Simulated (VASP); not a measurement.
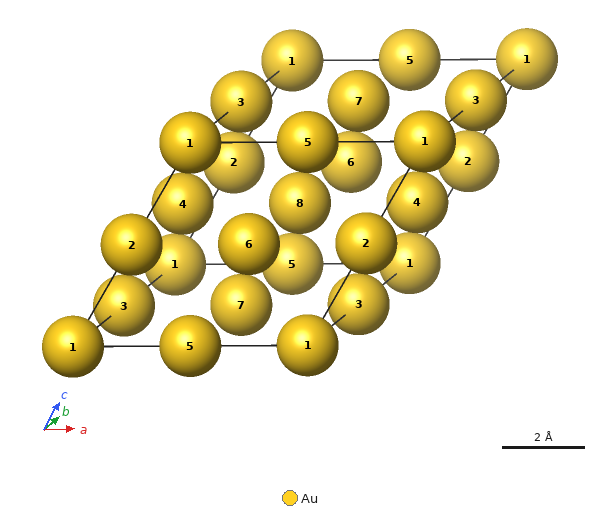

*The structure as given in the input (spheres-only view of the cell of the calculation, seen at an oblique angle; atoms are numbered from 1 in the order of the input).*

# Au: core levels calculation (part 1 of 2)

Au (Fm-3m, 8 atoms in the cell), computed with Kohn-Sham DFT of a periodic cell, PBE, VASP PAW PBE potentials, recommended, no spin polarisation (VASP 6.6.1).

The structure derives from an entry of the Crystallography Open Database.

**OSZICAR**
```
N       E                     dE             d eps       ncg     rms          rms(c)
DAV:   1     0.628804427216E+03    0.62880E+03   -0.45873E+04  2080   0.165E+03
DAV:   2    -0.622500276330E+01   -0.63503E+03   -0.61429E+03  2232   0.370E+02
DAV:   3    -0.273420962963E+02   -0.21117E+02   -0.20707E+02  2284   0.634E+01
DAV:   4    -0.275996192524E+02   -0.25752E+00   -0.25667E+00  2224   0.689E+00
DAV:   5    -0.276026410676E+02   -0.30218E-02   -0.30210E-02  2232   0.766E-01    0.276E+01
DAV:   6    -0.256560681415E+02    0.19466E+01   -0.48554E+00  2140   0.119E+01    0.174E+01
DAV:   7    -0.254976234883E+02    0.15844E+00   -0.76882E-01  2176   0.456E+00    0.639E+00
DAV:   8    -0.254772507216E+02    0.20373E-01   -0.71933E-02  2164   0.139E+00    0.772E-01
DAV:   9    -0.254771390169E+02    0.11170E-03   -0.35829E-04  2272   0.100E-01    0.555E-02
DAV:  10    -0.254772080629E+02   -0.69046E-04   -0.36289E-05  2208   0.379E-02    0.687E-03
DAV:  11    -0.254772070569E+02    0.10060E-05   -0.47742E-06  1984   0.113E-02    0.126E-03
DAV:  12    -0.254772069335E+02    0.12339E-06   -0.83372E-08  1144   0.153E-03
   1 F= -.25477207E+02 E0= -.25478296E+02  d E =0.326718E-02
```

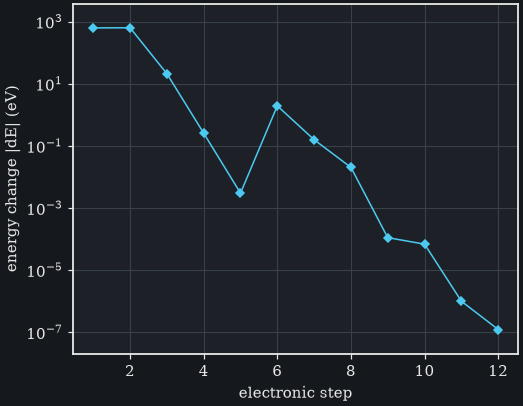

*Convergence of the self-consistent field: energy change |dE| against the electronic step.*

It takes 12 electronic steps. The density is held fixed in the first few steps, and dE rises again when its update begins.

**Parts of OUTCAR**
```
PREC = Accurate
   ENCUT = 520
   EDIFF = 1E-6
   ISMEAR = 1
   LREAL = F
   LASPH = T
   NELM = 80
   ISIF = 2
   GGA = PE

 ion  position               nearest neighbor table
   1  0.000  0.000  0.000-   2 2.88   3 2.88   5 2.88   2 2.88   4 2.88   6 2.88   3 2.88   4 2.88
                             7 2.88   5 2.88   6 2.88   7 2.88
   2  0.000  0.000  0.500-   1 2.88   4 2.88   6 2.88   1 2.88   3 2.88   5 2.88   3 2.88   4 2.88
                             8 2.88   5 2.88   6 2.88   8 2.88
   3  0.000  0.500  0.000-   1 2.88   4 2.88   7 2.88   2 2.88   4 2.88   8 2.88   1 2.88   2 2.88
                             5 2.88   5 2.88   7 2.88   8 2.88
   4  0.000  0.500  0.500-   2 2.88   3 2.88   8 2.88   1 2.88   3 2.88   7 2.88   1 2.88   2 2.88
                             6 2.88   6 2.88   7 2.88   8 2.88
   5  0.500  0.000  0.000-   1 2.88   6 2.88   7 2.88   2 2.88   6 2.88   8 2.88   3 2.88   7 2.88
                             8 2.88   1 2.88   2 2.88   3 2.88
   6  0.500  0.000  0.500-   2 2.88   5 2.88   8 2.88   1 2.88   5 2.88   7 2.88   4 2.88   7 2.88
                             8 2.88   1 2.88   2 2.88   4 2.88
   7  0.500  0.500  0.000-   3 2.88   5 2.88   8 2.88   4 2.88   6 2.88   8 2.88   1 2.88   5 2.88
                             6 2.88   1 2.88   3 2.88   4 2.88
   8  0.500  0.500  0.500-   4 2.88   6 2.88   7 2.88   3 2.88   5 2.88   7 2.88   2 2.88   5 2.88
                             6 2.88   2 2.88   3 2.88   4 2.88

  LATTYP: Found a face centered cubic cell.
 ALAT       =     8.1400000000

  Lattice vectors:

 A1 = (   0.0000000000,   4.0700000000,   4.0700000000)
 A2 = (   4.0700000000,   0.0000000000,   4.0700000000)
 A3 = (   4.0700000000,   4.0700000000,   0.0000000000)

Analysis of symmetry for initial positions (statically):
=====================================================================
 Subroutine PRICEL returns following result:

  LATTYP: Found a face centered cubic cell.
 ALAT       =     4.0700000000

  Lattice vectors:

 A1 = (   0.0000000000,   2.0350000000,   2.0350000000)
 A2 = (   2.0350000000,   0.0000000000,   2.0350000000)
 A3 = (   2.0350000000,   2.0350000000,   0.0000000000)

   8 primitive cells build up your supercell.

 Routine SETGRP: Setting up the symmetry group for a
 face centered cubic supercell.

 Subroutine GETGRP returns: Found 48 space group operations
 (whereof 48 operations were pure point group operations)
 out of a pool of 48 trial point group operations.

The static configuration has the point symmetry O_h .

Analysis of symmetry for dynamics (positions and initial velocities):
=====================================================================
 Subroutine PRICEL returns following result:

  LATTYP: Found a face centered cubic cell.
 ALAT       =     4.0700000000

  Lattice vectors:

 A1 = (   0.0000000000,   2.0350000000,   2.0350000000)
 A2 = (   2.0350000000,   0.0000000000,   2.0350000000)
 A3 = (   2.0350000000,   2.0350000000,   0.0000000000)

   8 primitive cells build up your supercell.

 Routine SETGRP: Setting up the symmetry group for a
 face centered cubic supercell.

 Subroutine GETGRP returns: Found 48 space group operations
 (whereof 48 operations were pure point group operations)
 out of a pool of 48 trial point group operations.

The dynamic configuration has the point symmetry O_h .

 Subroutine INISYM returns: Found 48 space group operations
 (whereof 48 operations are pure point group operations),
 and found     8 'primitive' translations

----------------------------------------------------------------------------------------

                                     Primitive cell

  volume of cell :      16.8548

  direct lattice vectors                    reciprocal lattice vectors
     0.000000000  2.035000000  2.035000000    -0.245700246  0.245700246  0.245700246
     2.035000000  0.000000000  2.035000000     0.245700246 -0.245700246  0.245700246
     2.035000000  2.035000000  0.000000000     0.245700246  0.245700246 -0.245700246

  length of vectors
     2.877924599  2.877924599  2.877924599     0.425565309  0.425565309  0.425565309

  position of ions in fractional coordinates (direct lattice)
     0.000000000  0.000000000  0.000000000

  ion indices of the primitive-cell ions
   primitive index   ion index
                 1           1

----------------------------------------------------------------------------------------

 KPOINTS: regular mesh

Automatic generation of k-mesh.
 Grid dimensions read from file:
 generate k-points for:    7    7    7

 Generating k-lattice:

  Cartesian coordinates                     Fractional coordinates (reciprocal lattice)
    -0.017550018  0.017550018  0.017550018     0.142857143  0.000000000  0.000000000
     0.017550018 -0.017550018  0.017550018     0.000000000  0.142857143  0.000000000
     0.017550018  0.017550018 -0.017550018     0.000000000  0.000000000  0.142857143

  Length of vectors
     0.030397522  0.030397522  0.030397522

  Shift w.r.t. Gamma in fractional coordinates (k-lattice)
     0.000000000  0.000000000  0.000000000

 Subroutine IBZKPT returns following result:
 ===========================================

 Found     20 irreducible k-points:

 Following reciprocal coordinates:
            Coordinates               Weight
  0.000000  0.000000  0.000000      1.000000
  0.142857  0.000000  0.000000      8.000000
  0.285714  0.000000  0.000000      8.000000
  0.428571  0.000000  0.000000      8.000000
  0.142857  0.142857  0.000000      6.000000
  0.285714  0.142857  0.000000     24.000000
  0.428571  0.142857  0.000000     24.000000
 -0.428571  0.142857  0.000000     24.000000
 -0.285714  0.142857  0.000000     24.000000
 -0.142857  0.142857  0.000000     12.000000
  0.285714  0.285714  0.000000      6.000000
  0.428571  0.285714  0.000000     24.000000
 -0.428571  0.285714  0.000000     24.000000
 -0.285714  0.285714  0.000000     12.000000
  0.428571  0.428571  0.000000      6.000000
 -0.428571  0.428571  0.000000     12.000000
  0.428571  0.285714  0.142857     24.000000
 -0.428571  0.285714  0.142857     48.000000
 -0.428571  0.428571  0.142857     24.000000
 -0.285714  0.428571  0.142857     24.000000
   k-points           NKPTS =     20   k-points in BZ     NKDIM =     20   number of bands    NBANDS=     52
   number of dos      NEDOS =    301   number of ions     NIONS =      8
   total plane-waves  NPLWV = 110592
   dimension x,y,z NGX =    48 NGY =   48 NGZ =   48
   dimension x,y,z NGXF=    96 NGYF=   96 NGZF=   96
   ions per type =               8
   NGX,Y,Z   is equivalent  to a cutoff of  13.86, 13.86, 13.86 a.u.
   NGXF,Y,Z  is equivalent  to a cutoff of  27.73, 27.73, 27.73 a.u.
 SYSTEM =  unknown system
   PREC   = accura    normal or accurate (medium, high low for compatibility)
   ISTART =      0    job   : 0-new  1-cont  2-samecut
   ICHARG =      2    charge: 1-file 2-atom 10-const
   ISPIN  =      1    spin polarized calculation?
   LNONCOLLINEAR =      F non collinear calculations
   LSORBIT =      F    spin-orbit coupling
   LASPH  =      T    aspherical Exc in radial PAW
   ENCUT  =  520.0 eV  38.22 Ry    6.18 a.u.  10.70 10.70 10.70*2*pi/ulx,y,z
   NELM   =     80;   NELMIN=  2; NELMDL= -5     # of ELM steps
   EDIFF  = 0.1E-05   stopping-criterion for ELM
   LREAL  =      F    real-space projection
   EDIFFG = 0.1E-04   stopping-criterion for IOM
   NSW    =      0    number of steps for IOM
   IBRION =     -1    ionic relax: 0-MD 1-quasi-New 2-CG
   NFREE  =      0    steps in history (QN), initial steepest desc. (CG)
   ISIF   =      2    stress and relaxation
   ISYM   =      2    0-nonsym 1-usesym 2-fastsym
   POTIM  = 0.5000    time-step for ionic-motion
   TEBEG  =    0.0;   TEEND  =   0.0 temperature during run
   PSTRESS=    0.0 pullay stress
   NELECT =      88.0000    total number of electrons
   NUPDOWN=      -1.0000    fix difference up-down
   EMIN   =  10.00;   EMAX   =-10.00  energy-range for DOS
   EFERMI =   0.00;   METHOD = LEGACY
   ISMEAR =     1;   SIGMA  =   0.10  broadening in eV -4-tet -1-fermi 0-gaus
   EFERMI_NEDOS =   21; number of points for ismear=-14 and -15
   IALGO  =     38    algorithm
   IMIX   =      4    mixing-type and parameters
     AMIX     =   0.40;   BMIX     =  1.00
     AMIX_MAG =   1.60;   BMIX_MAG =  1.00
  volume/ion in A,a.u.               =      16.85       113.74
  Fermi-wavevector in a.u.,A,eV,Ry     =   1.420032  2.683470 27.436005  2.016489
  Thomas-Fermi vector in A             =   2.540990
   LORBIT       =      0    0 simple, 1 ext, 2 COOP (PROOUT), +10 PAW based schemes
   GGA     = PE    functional components
   LHFCALC =     F    Hartree Fock is set to
   AEXX    =    0.0000 exact exchange contribution
   IVDW    =     0    specifies the selected vdW correction
   LEPSILON=     F    determine dielectric tensor
   LRPA    =     F    only Hartree local field effects (RPA)
 non-spin polarized calculation
 Methfessel and Paxton  Order N= 1 SIGMA  =   0.10
  energy-cutoff  :      520.00
  volume of cell :      134.84
 maximum number of plane-waves:      3695
 NGX is ok and might be reduce to    48
   NGX = 21   NGY = 21   NGZ = 21

 number of electron      87.9999993 magnetization

 Free energy of the ion-electron system (eV)
  ---------------------------------------------------
  ext. energy  EPLUGINS =         0.00000000
  ---------------------------------------------------
  free energy    TOTEN  =       -25.47720693 eV

  energy without entropy =      -25.48047411  energy(sigma->0) =      -25.47829599

 the core state eigenenergies are
   1-  1s -80736.5027  2s -14232.7848  2p -12298.9955  3s  -3350.1457  3p  -2789.5181
       3d  -2191.8102  4s   -717.6905  4p   -533.9228  4d   -313.6016  4f    -69.0103
       5s    -96.0316  5p    -47.3622
   2-  1s -80736.5027  2s -14232.7848  2p -12298.9955  3s  -3350.1457  3p  -2789.5181
       3d  -2191.8102  4s   -717.6905  4p   -533.9228  4d   -313.6016  4f    -69.0103
       5s    -96.0316  5p    -47.3622
   3-  1s -80736.5027  2s -14232.7848  2p -12298.9955  3s  -3350.1457  3p  -2789.5181
       3d  -2191.8102  4s   -717.6905  4p   -533.9228  4d   -313.6016  4f    -69.0103
       5s    -96.0316  5p    -47.3622
   4-  1s -80736.5027  2s -14232.7848  2p -12298.9955  3s  -3350.1457  3p  -2789.5181
       3d  -2191.8102  4s   -717.6905  4p   -533.9228  4d   -313.6016  4f    -69.0103
       5s    -96.0316  5p    -47.3622
   5-  1s -80736.5027  2s -14232.7848  2p -12298.9955  3s  -3350.1457  3p  -2789.5181
       3d  -2191.8102  4s   -717.6905  4p   -533.9228  4d   -313.6016  4f    -69.0103
       5s    -96.0316  5p    -47.3622
   6-  1s -80736.5027  2s -14232.7848  2p -12298.9955  3s  -3350.1457  3p  -2789.5181
       3d  -2191.8102  4s   -717.6905  4p   -533.9228  4d   -313.6016  4f    -69.0103
       5s    -96.0316  5p    -47.3622
   7-  1s -80736.5027  2s -14232.7848  2p -12298.9955  3s  -3350.1457  3p  -2789.5181
       3d  -2191.8102  4s   -717.6905  4p   -533.9228  4d   -313.6016  4f    -69.0103
       5s    -96.0316  5p    -47.3622
   8-  1s -80736.5027  2s -14232.7848  2p -12298.9955  3s  -3350.1457  3p  -2789.5181
       3d  -2191.8102  4s   -717.6905  4p   -533.9228  4d   -313.6016  4f    -69.0103
       5s    -96.0316  5p    -47.3622

 E-fermi :   9.6190     XC(G=0): -12.7837     alpha+bet :-14.0880

 val. band max:        9.5425057094   @ k =  -0.4286   0.2857   0.0000
 cond. band min:       9.6928591159   @ k =  -0.2857   0.2857   0.0000
 fundamental gap:      0.1503534066
 Fermi energy:         9.6189775536
```

The VASP run behind this (8 atoms in its input) took 38 s (wall time) on 4 MPI ranks of Intel Xeon Platinum 8559C (Emerald Rapids). Launch command: `mpirun -np 4 vasp_std > vasp.out`. The host was shared with other jobs.
